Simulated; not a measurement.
Run report: La2O3, single-point calculation

La2O3 (P6/mmm, 5 atoms in the cell), computed with DFT, RPBE, plane waves, PAW, Ueff = 6 eV on La f, no spin polarisation.

The structure derives from an entry of the Crystallography Open Database. Figures and captions count atoms from 1; the log counts them from 0 in places.

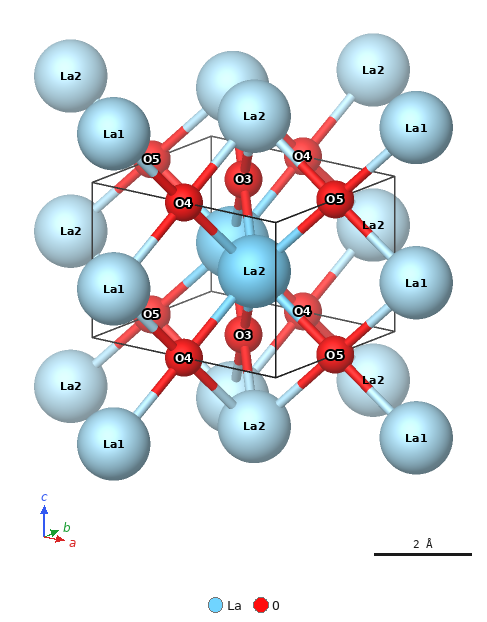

**Figure 1.** The input geometry (ball-and-stick view of the cell of the calculation, seen slightly off an axis; neighbours outside the cell are drawn fainter; atoms are numbered from 1 in the order of the input).

**The input**
```yaml
crystal:
  lattice:
    - [6.3022402826, 1.0e-10, 0.0]
    - [-3.1511201413, 5.4579001854, 0.0]
    - [0.0, 0.0, 3.2523466503]
  atoms:
    - { symbol: La, position: [0.3333333333, 0.6666666667, 0.4999461482] }
    - { symbol: La, position: [0.6666666667, 0.3333333333, 0.5000538518] }
    - { symbol: O, position: [0.4999926206, 0.4999926206, 0.0] }
    - { symbol: O, position: [0.5000073794, 0.0, 0.0] }
    - { symbol: O, position: [0.0, 0.5000073794, 0.0] }
kpoints:
  mp_grid: { grid: [6, 6, 8] }
hamiltonian:
  xc: rpbe
  hubbard: { sites: [{ species: La, l: f, u_eff: 6.0 }], double_counting: fll }
scf:
  occupations: { method: gaussian, width: 0.02 }
output:
  forces: true
  eigenvalues: true
  stress: true
```

Hardware: 4 threads of Intel Xeon @ 2.90GHz (Ice Lake), 16 GiB of memory available, shared host.

Launch command:
```bash
dft run input.yaml --threads 4 --pin off --max-ram 10240MiB --backend cpu --events-out ev --progress --plain --runs-dir out
```

**Output**
```
Warning: at least one further symmetry operation maps every atom of the structure, as the run holds it, onto an atom to within 2.09e-5 (fractional), and is not used: no operation is sought that the atoms, as the run holds them, miss by more than 2.00e-5, twice crystal.symmetry.tolerance (1.0e-5). The run uses 6 unitary operations. The run imposes no operation that its atoms and lattice do not hold. Figures that only the operations left out would make equal are not made equal, and some can differ by far more than the structure misses those operations by: interpolated phonon frequencies and what the tetrahedron methods give by atom among them (crystal.symmetry.tolerance lists what is known). If the more symmetric structure is meant (of a frozen-density pass: in the run whose state it reads), write the positions to more decimals or symmetrise them. If the atoms are displaced on purpose, the operation is rightly left out
La: projections on atomic orbitals take those of the free atom [Kr 4d10] 4f0 5s2 5p6 5d1 6s2, of charge +0.00 (hamiltonian.pseudopotentials.projection_atoms); the dataset's partial waves leave at most 1.9e-5 of an orbital's norm unspanned inside its sphere
O: projections on atomic orbitals take those of the free atom [He] 2s2 2p4, of charge +0.00 (hamiltonian.pseudopotentials.projection_atoms); the dataset's partial waves leave at most 1.9e-8 of an orbital's norm unspanned inside its sphere
Engine: dft, x86_64-unknown-linux-gnu
Pseudopotentials: kind: paw
Pseudopotential: La, paw, valence charge 11, recommended cutoff 420 eV (normal), La.paw
Pseudopotential: O, paw, valence charge 6, recommended cutoff 420 eV (normal), O.paw
Functional definition: RPBE
  parameter kappa = 0.804
  parameter beta = 0.06672455060314922
  exchange = rpbe_x(kappa = kappa, mu = beta*pi^2/3)
  correlation = pbe_c(beta = beta)
Crystal: 5 atoms, lattice volume = 111.871 Å³
Basis set: ecut = 420 eV, 2183 PW (Γ), exchange–correlation on 90×90×48 points (8 copies of the dense FFT grid, shifted against one another)
Bands: 25, of which v1, the nominal top of the filled ones, is band 20 counted from 1 (19 counted from 0)
Symmetry: 6 space group operations
Space group: P321 (ITA 150), of the structure as read, at distance tolerance 4.8e-5 Å
k-points: 44 of 288 (time reversal used)
Non-local potential: La, projectors of the file, l = 0: 3, l = 1: 2, l = 2: 2, l = 3: 3
Non-local potential: O, projectors of the file, l = 0: 2, l = 1: 2, l = 2: 1
PAW form: soft (Blöchl's): semilocal exchange-correlation on the pseudo side does not see the compensation charge
PAW frozen core: La, regenerated for the run's functional, and the local potential with it (the file was generated under x = pbe(κ = 0.804, μ = 0.2195149727645171), c = pbe(β = 0.06672455060314922))
PAW frozen core: O, regenerated for the run's functional, and the local potential with it (the file was generated under x = pbe(κ = 0.804, μ = 0.2195149727645171), c = pbe(β = 0.06672455060314922))
PAW one-centre angular grid: La, 590 points (default); XC on 64 Gauss nodes
PAW one-centre angular grid: O, 110 points (default); XC on 64 Gauss nodes
Initial density: superposition of atomic densities (chi_scale 0.1, normalization cell, long waves of neutral atoms under a Hubbard term (reshape's long-wave potential 0.00 eV rms, cloud 2.73 Å wide))
Initial wavefunctions: pseudopotential atomic-orbital guess
Functional: x = rpbe, c = pbe(β = 0.06672455060314922)
SCF iter   1: F=—  HF=-14235.199517 eV  |F-HF|=—  |Δ(HF+E_count)|=         —  Δρ=3.81e-2  dr2=2.90e0  ethr=3.10e-3  ⟨swp⟩=7.8  Hψ=5844  notcnv=0
preconditioner: auto → Resta (q_TF=auto, 2.299 Å⁻¹)  ε∞=3.5  [insulator: Δε(μ)=1.052 eV  Ē_g=13.454 eV  σ=0.020 eV  W_gap=1.00  n_scr=26 (ndim 8)  ℏωp=21.1 eV  f_vac=0.094  D(μ)=0.00/eV (n_scr^D=0)  ε∞_Penn≈3.5]
SCF iter   2: F=—  HF=-14234.727294 eV  |F-HF|=—  |Δ(HF+E_count)|=   4.72e-1  Δρ=2.16e-2  dr2=1.38e0  ethr=3.10e-3  ⟨swp⟩=5.8  Hψ=2463  notcnv=0  defer=44
SCF iter   3: F=—  HF=-14234.444460 eV  |F-HF|=—  |Δ(HF+E_count)|=   2.83e-1  Δρ=2.16e-2  dr2=4.68e-1  ethr=3.10e-3  ⟨swp⟩=4.7  Hψ=2455  notcnv=0  defer=44
SCF iter   4: F=—  HF=-14234.354174 eV  |F-HF|=—  |Δ(HF+E_count)|=   9.03e-2  Δρ=4.45e-3  dr2=3.98e-2  ethr=1.17e-3  ⟨swp⟩=3.8  Hψ=2233  notcnv=0  defer=46
SCF iter   5: F=—  HF=-14234.392681 eV  |F-HF|=—  |Δ(HF+E_count)|=   3.85e-2  Δρ=1.15e-3  dr2=2.43e-3  ethr=9.95e-5  ⟨swp⟩=4.6  Hψ=2090  notcnv=0  defer=44
SCF iter   6: F=—  HF=-14234.401090 eV  |F-HF|=—  |Δ(HF+E_count)|=   8.41e-3  Δρ=3.08e-4  dr2=1.27e-4  ethr=6.07e-6  ⟨swp⟩=5.2  Hψ=2467  notcnv=0  defer=44
SCF iter   7: F=—  HF=-14234.401839 eV  |F-HF|=—  |Δ(HF+E_count)|=   7.49e-4  Δρ=6.88e-5  dr2=4.65e-6  ethr=3.18e-7  ⟨swp⟩=3.0  Hψ=2266  notcnv=0  defer=44
SCF iter   8: F=—  HF=-14234.401834 eV  |F-HF|=—  |Δ(HF+E_count)|=   4.32e-6  Δρ=9.54e-6  dr2=1.06e-7  ethr=1.16e-8  ⟨swp⟩=3.0  Hψ=2224  notcnv=0  defer=44
SCF iter   9: F=-14234.401835 eV  HF=-14234.401835 eV  |F-HF|=3.71e-9  |Δ(HF+E_count)|=   4.24e-7  Δρ=1.50e-6  dr2=3.42e-9  ethr=2.50e-10  ⟨swp⟩=18.5  Hψ=7298  notcnv=0
SCF 1 converged in 9 iterations: F = -14234.401835 eV  dr2 = 3.42e-9
  greatest PAW one-centre occupation: 0.973 electrons in one spin orbital (limit 2), on the La atom at site 1 (counted from 0), in its partial waves of l = 0
```

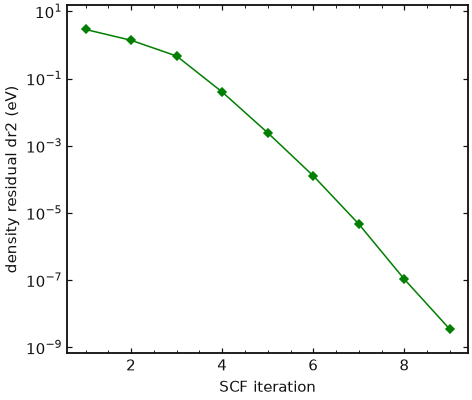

**Figure 2.** Convergence of the self-consistent field: density residual dr2 against the SCF iteration. The residual falls at every step.

```
SCF converged after 9 iterations
Free energy (F): -14234.401835 eV
Harris-Foulkes:  -14234.401835 eV  (|F-HF|=3.71e-9)
Internal energy: -14234.401835 eV  (E = F + TS)
E sigma→0 (E₀):  -14234.401835 eV
Fermi energy:    7.112548 eV
--- Per-component energies (eV) ---
  E_band       = -165.866336
  E_kinetic    = 917.971819
  E_local      = -2785.099270  (includes V_loc(G=0)·N_el)
  E_nonlocal   = 328.155130
  E_hartree    = 1093.066040
  E_xc         = -507.478152
  E_vxc        = -585.143305  (∫ρ·V_xc dr)
  E_hubbard    = 0.884978  (on-site DFT+U / exact-exchange correction)
  E_vhub       = 0.873998  (the Hubbard potential's part of the band-sum identity)
  E_paw        = -11327.456716  (= ΣΔE_a)
  E_vpaw       = -228.764668  (= ΣTr[D̂ρ^β])
  E_aug_tail   = 0.007191  (compensation charges beyond the density's cutoff)
  E_ewald      = -1954.277813
  E_core_change = -0.175041  (= ΣΔE_core)
  E_smearing   = -0.000000  (= −TS)
  E_closure    = -0.000000  (closes the sum)
  Σ components = -14234.401835   (vs F -14234.401835, Δ=0.00e0)
--- Forces (eV/Å), atoms counted from 1 ---
  atom   1  La     0.00000000    -0.00000000     0.00069967
  atom   2  La    -0.00000000     0.00000000    -0.00069967
  atom   3  O      0.00001239     0.00002147     0.00000000
  atom   4  O     -0.00002479    -0.00000000    -0.00000000
  atom   5  O      0.00001239    -0.00002147     0.00000000
  max |Σ_I F_I| component: 5.74e-19 eV/Å
--- Stress (GPa, compression-positive) ---
        6.118948       0.000000       0.000000
        0.000000       6.118948      -0.000000
        0.000000      -0.000000       9.638280
  P = ⅓ Tr σ = 7.2921 GPa (72.921 kbar)
--- Band table (eV; the first three rows and the last of 44) ---
  k-point 0: bands = ["-24.5661", "-24.3561", "-11.3305", "-11.3305", "-9.5679", "-8.0552", "-8.0552", "-7.2460", "-6.9126", "-6.1162", "-6.1162", "3.0953", "4.2412", "4.2412", "4.4069", "4.4069", "5.5216", "5.5216", "5.7474", "5.9882", "7.8183", "10.3835", "11.3948", "11.3948", "12.4559"]
  k-point 1: bands = ["-24.5147", "-24.3115", "-11.1936", "-11.1936", "-10.0756", "-7.9924", "-7.9924", "-7.3624", "-6.9069", "-6.3713", "-6.3713", "3.7055", "4.2972", "4.2972", "4.4829", "4.4829", "5.1475", "5.1475", "5.5818", "5.7892", "8.3674", "10.7861", "11.7092", "11.7092", "12.4578"]
  k-point 2: bands = ["-24.3874", "-24.2022", "-11.0030", "-10.7954", "-10.7954", "-8.2942", "-7.8334", "-7.8334", "-7.0425", "-7.0425", "-6.3577", "4.1607", "4.1607", "4.4693", "4.4693", "4.7639", "4.8835", "4.8835", "4.9822", "5.8934", "9.6418", "11.8435", "11.8589", "11.8589", "12.3874"]
  k-point 43: bands = ["-24.1224", "-24.1224", "-11.3872", "-11.3872", "-9.7803", "-8.4815", "-8.0158", "-8.0158", "-7.5091", "-7.1798", "-7.1798", "3.5518", "4.3072", "4.3072", "4.5917", "4.5917", "4.6246", "4.6408", "5.7280", "5.7280", "11.0888", "12.2101", "12.2101", "12.9211", "13.1124"]
Occupation matrices written to [file]
```

**Results in brief**

```tsv
quantity	value
outcome	converged
space group (tolerance 0.01 Å)	P6/mmm (191)
electrons treated	40
free energy	−14234.4018 eV
Fermi energy	7.113 eV
gap on the k-point mesh	1.41 eV
pressure	7.29 GPa
largest force (length of the vector)	0.001 eV/Å
wall time	4.3 s (CPU time 16 s)
peak memory	0.61 GiB
```

**Notes**

Settings chosen away from the usual ones: hamiltonian.xc set to rpbe (from pbesol); hamiltonian.hubbard set to {"sites": [{"species": "La", "l": "f", "u_eff": 6.0}], "double_counting": "fll"}; basis.ecutwfc removed. The cell is under a pressure of 7.3 GPa at this level, so it is not at its equilibrium volume.
